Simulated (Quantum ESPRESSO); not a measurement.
# How phonons limit the conductivity of Ir

Ir in the cubic space group Fm3̄m, with a = 3.803 Å. Computed with LDA in Quantum ESPRESSO: phonons by linear response on 4 × 4 × 4 wavevectors and couplings interpolated to a 40 × 40 × 40 mesh.

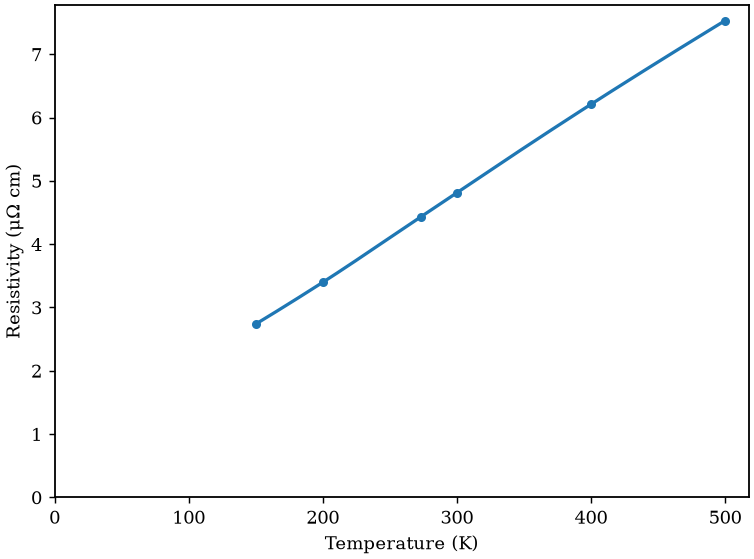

At 300 K scattering by phonons gives 4.81 μΩ cm. Impurities, defects and surfaces, which add to the resistivity of a real sample, are left out.

Spin–orbit coupling is left out; with Ir in the crystal it can change these values noticeably.

Measured cost of this study's runs, whether or not they are used above (LDA, Ir, 1 atom, cutoff 761.9 eV), all on 8 MPI ranks of Arm Neoverse V2, shared host:

| program | run | k-mesh | q-mesh | fine q-mesh | dense mesh | wall time |
| --- | --- | --- | --- | --- | --- | --- |
| Quantum ESPRESSO's pw.x | SCF | 12×12×12 | – | – | – | 1.9 s |
| Quantum ESPRESSO's ph.x | phonons by linear response | 12×12×12 | 4×4×4 | – | – | 5.6 min |
| Quantum ESPRESSO's epw.x | resistivity from the Boltzmann equation | 8×8×8 | 4×4×4 | 20×20×20 | 40×40×40 | 15 min |

Each time is that of one step. Some steps read the files of earlier runs, which need not all be listed here.

[This study's Quantum ESPRESSO runs used version 7.5.]
